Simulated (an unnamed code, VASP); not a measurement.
# Al2O3 (Corundum) in two plane-wave programs, part 2 of 3

One calculation is typed for both programs; each brings its own data sets. How far apart do they land?  Valence electrons are named where the data sets of a main pair hold unlike numbers.

VASP 6.6.1 and the unnamed code.

So far. Step 2 (VASP: band structure, LDA): The run ends at a pressure of -4.30 GPa, with forces up to 0.72 eV/Å.

## Step 4: Side by side

Known differences besides the potentials themselves: the two LDA forms differ slightly; the cutoff is 420 eV in the unnamed code and 460 eV in VASP; VASP's log shows a relativistic correction to its local exchange, the unnamed code's none. Total energies have different zeros and are not compared.

The two programs side by side:

```tsv
quantity	unnamed code	VASP	difference
pressure (GPa)	-4.21	-4.30	+0.08
pressure without the unnamed code's Pulay correction (GPa)	-5.40	-4.30	-1.10
gap over the path points (eV)	6.201	6.208	-0.007
```

Forces (eV/Å; atoms numbered as in POSCAR):

```tsv
atom	unnamed code x, y, z	VASP x, y, z
Al1	0.000, 0.000, -0.568	0.000, 0.000, -0.585
Al2	0.000, 0.000, 0.568	0.000, 0.000, 0.585
Al3	0.000, 0.000, 0.568	0.000, 0.000, 0.585
Al4	0.000, 0.000, -0.568	0.000, 0.000, -0.585
O5	-0.352, -0.609, 0.000	-0.359, -0.621, 0.000
O6	0.703, 0.000, 0.000	0.717, 0.000, 0.000
O7	-0.352, 0.609, 0.000	-0.359, 0.621, 0.000
O8	0.352, 0.609, 0.000	0.359, 0.621, 0.000
O9	-0.703, 0.000, 0.000	-0.717, 0.000, 0.000
O10	0.352, -0.609, 0.000	0.359, -0.621, 0.000
```

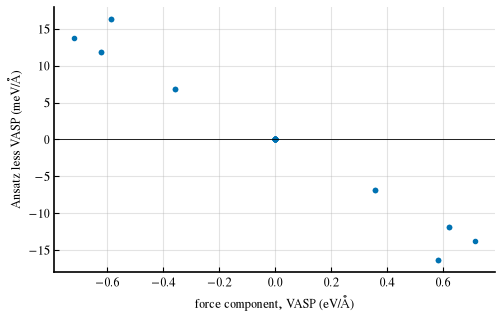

Difference of the force components against their size.

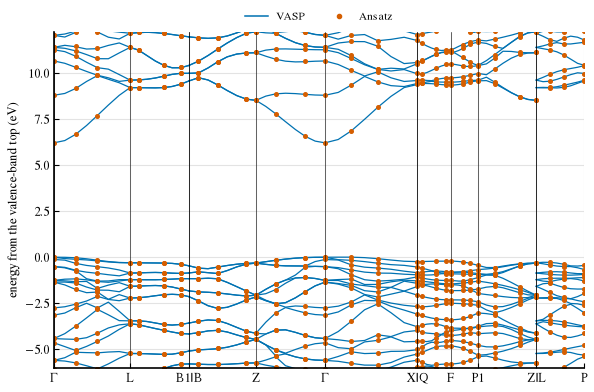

Bands from VASP (lines) and levels from the unnamed code (dots). Dots without a line are higher empty bands that the VASP plot leaves out.

Levels at points of the path, from each program's valence-band top (eV; 4 filled, then empty):

```tsv
k (reciprocal lattice)	unnamed code	VASP
0.000 0.000 0.000	-0.52 -0.13 0.00 0.00 6.20 8.81 10.67	-0.51 -0.13 0.00 0.00 6.21 8.79 10.65
0.143 0.000 0.000	-0.71 -0.34 -0.12 -0.03 6.66 9.18 10.33	-0.71 -0.34 -0.12 -0.03 6.67 9.16 10.31
0.286 0.000 0.000	-0.88 -0.52 -0.20 -0.17 7.69 9.88 9.89	-0.88 -0.52 -0.20 -0.17 7.70 9.86 9.88
0.500 0.000 0.000	-0.86 -0.86 -0.31 -0.31 9.21 9.21 9.63	-0.86 -0.86 -0.31 -0.31 9.21 9.21 9.61
0.500 0.033 -0.033	-0.85 -0.85 -0.31 -0.31 9.21 9.21 9.64	-0.85 -0.85 -0.31 -0.31 9.21 9.21 9.62
0.500 0.134 -0.134	-0.84 -0.84 -0.32 -0.32 9.21 9.21 9.84	-0.84 -0.84 -0.32 -0.32 9.21 9.21 9.82
0.500 0.200 -0.200	-0.88 -0.88 -0.39 -0.39 9.40 9.40 9.99	-0.88 -0.88 -0.39 -0.39 9.39 9.39 9.98
0.728 0.500 0.272	-0.80 -0.80 -0.59 -0.59 9.75 9.75 10.02	-0.80 -0.80 -0.60 -0.60 9.74 9.74 10.00
0.652 0.500 0.348	-0.89 -0.89 -0.54 -0.54 9.35 9.35 10.62	-0.89 -0.89 -0.54 -0.54 9.35 9.35 10.61
0.538 0.500 0.462	-0.38 -0.38 -0.34 -0.34 8.59 8.59 11.11	-0.38 -0.38 -0.34 -0.34 8.58 8.58 11.09
```

The forces differ by 8.6 meV/Å r.m.s., which is 2.2 % of the r.m.s. force of 0.385 eV/Å (both taken over all components). Among the levels compared at these points, filled levels agree within 4 meV and empty ones within 25 meV. The unnamed code's pressure holds a Pulay correction of 1.18 GPa; VASP's holds none.

## Step 5: VASP: band structure, PBE

The same path points are solved in both programs, so levels can be compared one by one.

Input file INCAR:

```
SYSTEM = Al2O3
PREC = Accurate
ENCUT = 460
EDIFF = 1E-06
NELM = 100
ISMEAR = 0
SIGMA = 0.03
LREAL = .FALSE.
ALGO = Normal
GGA = PE
NBANDS = 48
LORBIT = 11
LWAVE = .FALSE.
LCHARG = .FALSE.
KPAR = 8
```

Input file POSCAR:

```
Al2O3
1.0
    2.3794853470      1.3737965056      4.3321625829
   -2.3794853470      1.3737965056      4.3321625829
    0.0000000000     -2.7475930112      4.3321625829
Al O
4 6
Direct
    0.1500000000      0.1500000000      0.1500000000
    0.3500000000      0.3500000000      0.3500000000
    0.8500000000      0.8500000000      0.8500000000
    0.6500000000      0.6500000000      0.6500000000
    0.9500000000      0.2500000000      0.5500000000
    0.5500000000      0.9500000000      0.2500000000
    0.2500000000      0.5500000000      0.9500000000
    0.0500000000      0.7500000000      0.4500000000
    0.4500000000      0.0500000000      0.7500000000
    0.7500000000      0.4500000000      0.0500000000
```

Input file KPOINTS:

```
Automatic mesh
0
Gamma
6 6 6
0 0 0
```

Input file KPOINTS_OPT:

```
Line mode
8
Line-mode
Reciprocal
  0.00000000   0.00000000   0.00000000 GAMMA
  0.50000000   0.00000000   0.00000000 L

  0.50000000   0.00000000   0.00000000 L
  0.50000000   0.23370822  -0.23370822 B1

  0.76629178   0.50000000   0.23370822 B
  0.50000000   0.50000000   0.50000000 Z

  0.50000000   0.50000000   0.50000000 Z
  0.00000000   0.00000000   0.00000000 GAMMA

  0.00000000   0.00000000   0.00000000 GAMMA
  0.36685411   0.00000000  -0.36685411 X

  0.63314589   0.36685411   0.00000000 Q
  0.50000000   0.50000000   0.00000000 F

  0.50000000   0.50000000   0.00000000 F
  0.63314589   0.63314589   0.23370822 P1

  0.63314589   0.63314589   0.23370822 P1
  0.50000000   0.50000000   0.50000000 Z

  0.50000000   0.00000000   0.00000000 L
  0.76629178   0.36685411   0.36685411 P
```

Potentials, in the order of the species: Al and O (PBE family, release 64).

Launch:

```console
$ mpirun -np 8 vasp_std
```

Numbers of over 12 decimals in the logs are rounded to 6 here.

What it wrote:

```text
[banner, memory and clock lines left out]
running    8 mpi-ranks, on    1 nodes
[...]
[... a notice as in an earlier step ...]

 LDA part: xc-table for (Slater+PW92), standard interpolation
 POSCAR, INCAR and KPOINTS ok, starting setup
[...]
entering main loop
       N       E                     dE             d eps       ncg     rms          rms(c)
DAV:   1     0.168175329068E+03    0.16818E+03   -0.22306E+04  3072   0.864E+02
DAV:   2    -0.728432890602E+02   -0.24102E+03   -0.23268E+03  3720   0.223E+02
DAV:   3    -0.827112747922E+02   -0.98680E+01   -0.98151E+01  3736   0.418E+01
DAV:   4    -0.827758610690E+02   -0.64586E-01   -0.64580E-01  3456   0.385E+00
[...]
DAV:  11    -0.746632259669E+02   -0.19613E-04   -0.19596E-04  3592   0.801E-02    0.294E-02
DAV:  12    -0.746632298293E+02   -0.38625E-05   -0.16773E-05  3496   0.203E-02    0.504E-03
DAV:  13    -0.746632294942E+02    0.33516E-06   -0.13529E-06  2736   0.586E-03
   1 F= -.74663229E+02 E0= -.74663229E+02  d E =-.461019E-32
 Start KPOINTS_OPT (optional k-point list driver)
k-point batch [1-32\72]
       N       E                     dE             ncg
DAV:   1     0.723209965901E+04   -0.21682E+05     3072
DAV:   2    -0.485161190257E+02   -0.72806E+04     3712
DAV:   3    -0.362651429722E+03   -0.31414E+03     3816
DAV:   4    -0.365010289481E+03   -0.23589E+01     3560
DAV:   5    -0.365050032354E+03   -0.39743E-01     3680
DAV:   6    -0.365051056452E+03   -0.10241E-02     3640
DAV:   7    -0.365051086723E+03   -0.30270E-04     3664
DAV:   8    -0.365051087543E+03   -0.81976E-06     2616
[...]
k-point batch [65-72\72]
       N       E                     dE             ncg
DAV:   1     0.324143688093E+05   -0.81327E+04      768
DAV:   2     0.305508542759E+05   -0.18635E+04      944
DAV:   3     0.304689188165E+05   -0.81935E+02      920
DAV:   4     0.304683143745E+05   -0.60444E+00      888
DAV:   5     0.304683043287E+05   -0.10046E-01      928
DAV:   6     0.304683040710E+05   -0.25769E-03      904
DAV:   7     0.304683040634E+05   -0.75676E-05      928
DAV:   8     0.304683040632E+05   -0.20161E-06      624
```

From OUTCAR (step 5):

```text
  Total        3.8767421      3.8767421      4.0704880      0.0000000      0.0000000     -0.0000000
  in kB       73.0997765     73.0997765     76.7530458      0.0000000      0.0000000     -0.0000000
  external PRESSURE =      74.3175329 kB  Pullay stress =       0.0000000 kB

 POSITION                                       TOTAL-FORCE (eV/Angst)
 -----------------------------------------------------------------------------------
      0.00000      0.00000      1.94947        -0.000000     -0.000000     -0.652815
      0.00000      0.00000      4.54877        -0.000000     -0.000000      0.652815
      0.00000      0.00000     11.04701        -0.000000     -0.000000      0.652815
      0.00000      0.00000      8.44772        -0.000000     -0.000000     -0.652815
      1.66564      0.13738      7.58128        -0.430611     -0.745841     -0.000000
     -0.95179      1.37380      7.58128         0.861222     -0.000000     -0.000000
     -0.71385     -1.51118      7.58128        -0.430611      0.745841     -0.000000
     -1.66564     -0.13738      5.41520         0.430611      0.745841     -0.000000
      0.95179     -1.37380      5.41520        -0.861222     -0.000000     -0.000000
      0.71385      1.51118      5.41520         0.430611     -0.745841     -0.000000
 -----------------------------------------------------------------------------------
    total drift:                                0.000000      0.000000      0.000000

  FREE ENERGIE OF THE ION-ELECTRON SYSTEM (eV)
  ---------------------------------------------------
  free  energy   TOTEN  =       -74.6632294942 eV

  energy  without entropy=      -74.6632294942  energy(sigma->0) =      -74.66322949

[... 2 parts as in an earlier step ...]

[... 1 further part left out ...]
[key lines of the parts left out:]
E-fermi :   6.3456
```

The run ends at a pressure of 7.43 GPa, with forces up to 0.86 eV/Å.

## Step 6: unnamed code: band structure, PBE

The same cell, functional, mesh and smearing now go to the unnamed code, which takes its cutoff from its data sets.

The cell is taken from a series of VASP runs on this material, whose earlier steps may have relaxed, scaled or displaced it; both programs get it as it stands.

Input file input.yaml:

```yaml
crystal:
  lattice:
    - [2.379485347, 1.3737965056, 4.3321625829]
    - [-2.379485347, 1.3737965056, 4.3321625829]
    - [0.0, -2.7475930112, 4.3321625829]
  atoms:
    - { symbol: Al, position: [0.15, 0.15, 0.15] }
    - { symbol: Al, position: [0.35, 0.35, 0.35] }
    - { symbol: Al, position: [0.85, 0.85, 0.85] }
    - { symbol: Al, position: [0.65, 0.65, 0.65] }
    - { symbol: O, position: [0.95, 0.25, 0.55] }
    - { symbol: O, position: [0.55, 0.95, 0.25] }
    - { symbol: O, position: [0.25, 0.55, 0.95] }
    - { symbol: O, position: [0.05, 0.75, 0.45] }
    - { symbol: O, position: [0.45, 0.05, 0.75] }
    - { symbol: O, position: [0.75, 0.45, 0.05] }
hamiltonian:
  xc: pbe
  pseudopotentials: { kind: paw }
kpoints:
  mp_grid: { grid: [6, 6, 6] }
  band_path:
    path:
      - [0.0, 0.0, 0.0]
      - [0.14286, 0.0, 0.0]
      - [0.28571, 0.0, 0.0]
      - [0.5, 0.0, 0.0]
      - [0.5, 0.03339, -0.03339]
      - [0.5, 0.13355, -0.13355]
      - [0.5, 0.20032, -0.20032]
      - [0.72825, 0.5, 0.27175]
      - [0.65217, 0.5, 0.34783]
      - [0.53804, 0.5, 0.46196]
      - [0.5, 0.5, 0.5]
      - [0.35714, 0.35714, 0.35714]
      - [0.14286, 0.14286, 0.14286]
      - [0.0, 0.0, 0.0]
      - [0.05241, 0.0, -0.05241]
      - [0.10482, 0.0, -0.10482]
      - [0.20963, 0.0, -0.20963]
      - [0.36685, 0.0, -0.36685]
      - [0.61413, 0.38587, 0.0]
      - [0.55706, 0.44294, 0.0]
      - [0.51902, 0.48098, 0.0]
      - [0.5, 0.5, 0.0]
      - [0.55706, 0.55706, 0.10016]
      - [0.5951, 0.5951, 0.16693]
      - [0.63315, 0.63315, 0.23371]
      - [0.5951, 0.5951, 0.30979]
      - [0.53804, 0.53804, 0.42392]
      - [0.5, 0.5, 0.5]
      - [0.57608, 0.10482, 0.10482]
      - [0.65217, 0.20963, 0.20963]
      - [0.76629, 0.36685, 0.36685]
    npoints: 1
scf:
  occupations: { method: gaussian, width: 0.03 }
  n_extra_bands: 11
output:
  forces: true
  stress: true
  eigenvalues: true
```

Launch:

```console
$ dft run input.yaml --threads 4 --pin off --max-ram 9216MiB --backend cpu --events-out ev --progress --plain --runs-dir out
```

What it wrote:

```text
[...]
Crystal: 10 atoms, lattice volume = 84.969 Å³
Basis set: ecut = 420 eV, 1653 PW (Γ), exchange–correlation on 72×72×72 points (8 copies of the dense FFT grid, shifted against one another)
Bands: 35, of which v1, the nominal top of the filled ones, is band 24 counted from 1 (23 counted from 0)
Symmetry: 12 space group operations
[...]
k-points: 32 of 216
[...]
k-point 0: bands = [... 20 lower, 7.2067, 7.5953, 7.7135, 7.7135, 13.9813, 16.7186, 18.6281, 19.2435, ... 7 higher]
  k-point 1: bands = [... 20 lower, 6.9724, 7.3363, 7.5933, 7.6697, 14.6023, 17.2054, 18.1829, 18.7834, ... 7 higher]
  k-point 2: bands = [... 20 lower, 6.8038, 7.1618, 7.4779, 7.5037, 15.8860, 17.6626, 17.7872, 18.1528, ... 7 higher]
  k-point 31: bands = [... 20 lower, 7.3985, 7.3985, 7.3985, 7.3985, 16.3688, 16.3688, 19.1383, 19.1383, ... 7 higher]
[key lines of the parts left out:]
SCF converged after 6 iterations
Free energy (F): -5569.438273 eV
Fermi energy:    10.847456 eV
P = ⅓ Tr σ = 8.4684 GPa (84.684 kbar)
```

Run time: 1.8 s. Hardware: 4 threads of Intel Xeon Platinum 8488C (Sapphire Rapids), shared host; peak memory 0.47 GiB.

## Step 7: Differences

What differs besides the data sets and the points named for the pairs above, as far as they apply: VASP leaves aspherical gradient terms in its spheres out (LASPH is not set), the unnamed code keeps them. Total energies have different zeros and are not compared.

Both answers:

```tsv
quantity	unnamed code	VASP	difference
pressure (GPa)	8.47	7.43	+1.04
pressure without the unnamed code's Pulay correction (GPa)	7.59	7.43	+0.16
gap over the path points (eV)	6.264	6.263	+0.001
```

Forces (eV/Å; atoms numbered as in POSCAR):

```tsv
atom	unnamed code x, y, z	VASP x, y, z
Al1	0.000, 0.000, -0.640	0.000, 0.000, -0.653
Al2	0.000, 0.000, 0.640	0.000, 0.000, 0.653
Al3	0.000, 0.000, 0.640	0.000, 0.000, 0.653
Al4	0.000, 0.000, -0.640	0.000, 0.000, -0.653
O5	-0.427, -0.739, 0.000	-0.431, -0.746, 0.000
O6	0.853, 0.000, 0.000	0.861, 0.000, 0.000
O7	-0.427, 0.739, 0.000	-0.431, 0.746, 0.000
O8	0.427, 0.739, 0.000	0.431, 0.746, 0.000
O9	-0.853, 0.000, 0.000	-0.861, 0.000, 0.000
O10	0.427, -0.739, 0.000	0.431, -0.746, 0.000
```

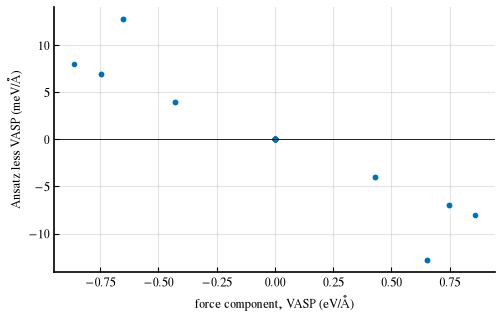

Difference of the force components against their size.

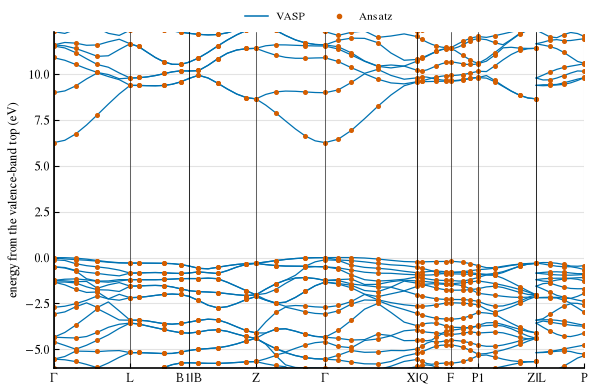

Bands from VASP (lines) and levels from the unnamed code (dots). Dots without a line are higher empty bands that the VASP plot leaves out.

Levels at points of the path, from each program's valence-band top (eV; 4 filled, then empty):

```tsv
k (reciprocal lattice)	unnamed code	VASP
0.000 0.000 0.000	-0.51 -0.12 0.00 0.00 6.26 9.00 10.91	-0.51 -0.12 0.00 0.00 6.26 8.98 10.89
0.143 0.000 0.000	-0.70 -0.33 -0.11 -0.03 6.74 9.37 10.54	-0.70 -0.33 -0.11 -0.03 6.73 9.35 10.52
0.286 0.000 0.000	-0.87 -0.51 -0.20 -0.16 7.78 10.09 10.10	-0.87 -0.51 -0.20 -0.16 7.78 10.06 10.08
0.500 0.000 0.000	-0.85 -0.85 -0.30 -0.30 9.39 9.39 9.80	-0.85 -0.85 -0.30 -0.30 9.38 9.38 9.78
0.500 0.033 -0.033	-0.84 -0.84 -0.30 -0.30 9.38 9.38 9.82	-0.84 -0.84 -0.30 -0.30 9.38 9.38 9.80
0.500 0.134 -0.134	-0.83 -0.83 -0.32 -0.32 9.38 9.38 10.03	-0.83 -0.83 -0.32 -0.32 9.38 9.38 10.02
0.500 0.200 -0.200	-0.87 -0.87 -0.38 -0.38 9.58 9.58 10.18	-0.87 -0.87 -0.38 -0.38 9.57 9.57 10.18
0.728 0.500 0.272	-0.78 -0.78 -0.59 -0.59 9.94 9.94 10.19	-0.78 -0.78 -0.59 -0.59 9.93 9.93 10.18
0.652 0.500 0.348	-0.87 -0.87 -0.53 -0.53 9.50 9.50 10.84	-0.87 -0.87 -0.53 -0.53 9.50 9.50 10.83
0.538 0.500 0.462	-0.37 -0.37 -0.33 -0.33 8.72 8.72 11.40	-0.37 -0.37 -0.33 -0.33 8.71 8.71 11.38
```

The forces differ by 5.9 meV/Å r.m.s., which is 1.3 % of the r.m.s. force of 0.453 eV/Å (both taken over all components). Among the levels compared at these points, filled levels agree within 4 meV and empty ones within 30 meV. The unnamed code's pressure holds a Pulay correction of 0.88 GPa; VASP's holds none.

## Step 8: Other set-ups

Further runs change the set-up of one program: the unnamed code's method, potentials or start, or VASP's data sets, cutoff or form of LDA. The table gives the unnamed code less VASP for each quantity, since a change that brings one quantity closer may part another.

```tsv
run	r.m.s. force difference (meV/Å)	pressure (GPa)	gap over the path points (eV)	pressure without the unnamed code's Pulay correction (GPa)
as above	5.9	1.0	0.0010	0.16
The unnamed code's larger PAW set (cutoff 1050 eV)	3.5	1.1	0.0079	1.0
norm-conserving potentials (cutoff 1240 eV)	6.6	0.80	0.021	0.73
```

Wall times of the further runs, in the table's order: the unnamed code 10 s and the unnamed code 8.8 s, on 4 threads of Intel Xeon Platinum 8488C (Sapphire Rapids), shared host.

## Step 9: unnamed code: band structure, r2SCAN

The same path points are solved in both programs, so levels can be compared one by one.

The cell is taken from a series of VASP runs on this material, whose earlier steps may have relaxed, scaled or displaced it; both programs get it as it stands.

input.yaml: that of step 6 with these lines changed.

```diff
@@ -17,3 +17,3 @@
 hamiltonian:
-  xc: pbe
+  xc: r2scan
   pseudopotentials: { kind: paw }
```

What it wrote:

```text
[...]
Crystal: 10 atoms, lattice volume = 84.969 Å³
Basis set: ecut = 500 eV, 2169 PW (Γ), exchange–correlation on 160×160×160 points (64 copies of the dense FFT grid, shifted against one another)
Bands: 35, of which v1, the nominal top of the filled ones, is band 24 counted from 1 (23 counted from 0)
Symmetry: 12 space group operations
[...]
k-points: 32 of 216
[...]
k-point 0: bands = [... 20 lower, 6.7739, 7.1916, 7.2985, 7.2985, 14.4696, 17.2822, 19.3963, 19.7882, ... 7 higher]
  k-point 1: bands = [... 20 lower, 6.5398, 6.9231, 7.1794, 7.2527, 15.0888, 17.7806, 18.8876, 19.3271, ... 7 higher]
  k-point 2: bands = [... 20 lower, 6.3674, 6.7365, 7.0580, 7.0829, 16.3974, 18.3090, 18.3550, 18.7651, ... 7 higher]
  k-point 31: bands = [... 20 lower, 6.9731, 6.9731, 6.9731, 6.9731, 16.8882, 16.8882, 19.7616, 19.7616, ... 7 higher]
[key lines of the parts left out:]
SCF converged after 8 iterations
Free energy (F): -5590.523925 eV
Fermi energy:    10.884108 eV
P = ⅓ Tr σ = 0.9473 GPa (9.473 kbar)
```

Run time: 3.6 s. Hardware: 4 threads; peak memory 0.76 GiB; 13 s of CPU time.

## Step 10: VASP: band structure, r2SCAN

The same cell, functional, mesh and smearing now go to VASP, with its own data sets.

INCAR: that of step 5 with these lines changed.

```diff
@@ -9,3 +9,4 @@
 ALGO = Normal
-GGA = PE
+METAGGA = R2SCAN
+LASPH = .TRUE.
 NBANDS = 48
```

POSCAR is that of step 5.

KPOINTS is that of step 5.

KPOINTS_OPT is that of step 5.

Launch:

```console
$ mpirun -np 8 vasp_std
```

What it wrote:

```text
[banner, memory and clock lines left out]
running    8 mpi-ranks, on    1 nodes
[...]
[... a notice as in an earlier step ...]

|                                                                             |
|               ----> ADVICE to this user running VASP <----                  |
|                                                                             |
|     You enforced a specific xc type in the INCAR file but a different       |
|     [... a line on the potential file left out ...]
|     I HOPE YOU KNOW WHAT YOU ARE DOING!                                     |
|                                                                             |

 LDA part: xc-table for (None), standard interpolation
 POSCAR, INCAR and KPOINTS ok, starting setup
[...]
entering main loop
       N       E                     dE             d eps       ncg     rms          rms(c)
DAV:   1     0.142079535250E+03    0.14208E+03   -0.22975E+04  3072   0.890E+02
DAV:   2    -0.107486944375E+03   -0.24957E+03   -0.24086E+03  3736   0.231E+02
[...]
DAV:  15    -0.961974666423E+02    0.10705E-07   -0.25475E-08  1912   0.777E-04
   1 F= -.96197467E+02 E0= -.96197467E+02  d E =-.595745E-31
 Start KPOINTS_OPT (optional k-point list driver)
k-point batch [1-32\72]
       N       E                     dE             ncg
DAV:   1     0.651410539051E+04   -0.22400E+05     3072
DAV:   2    -0.108805254409E+04   -0.76022E+04     3712
DAV:   3    -0.140508516829E+04   -0.31703E+03     3792
DAV:   4    -0.140748743648E+04   -0.24023E+01     3544
DAV:   5    -0.140753247652E+04   -0.45040E-01     3680
DAV:   6    -0.140753373211E+04   -0.12556E-02     3600
DAV:   7    -0.140753377213E+04   -0.40019E-04     3672
DAV:   8    -0.140753377332E+04   -0.11869E-05     2656
DAV:   9    -0.140753377348E+04   -0.16232E-06     2248
[...]
k-point batch [65-72\72]
       N       E                     dE             ncg
DAV:   1     0.322370038498E+05   -0.83101E+04      768
DAV:   2     0.302908758276E+05   -0.19461E+04      944
DAV:   3     0.302082465082E+05   -0.82629E+02      928
DAV:   4     0.302076306093E+05   -0.61590E+00      888
DAV:   5     0.302076192152E+05   -0.11394E-01      928
DAV:   6     0.302076188993E+05   -0.31588E-03      904
DAV:   7     0.302076188893E+05   -0.99978E-05      928
DAV:   8     0.302076188891E+05   -0.28394E-06      616
```

(Part 2 of 3 ends here.)

[Lines on the potential files, build, host, timing and source positions are cut from VASP's logs without a mark.]

[Logs are printed without paths, hosts, clocks, repeated set-up lines and the standing remarks that a program may print on its own settings, such as how far it seeks lower states.]

[Hosts, paths, dates, database ids (printed as entryN), source tags and the programs' standing remarks are cut or masked in the printed files.]
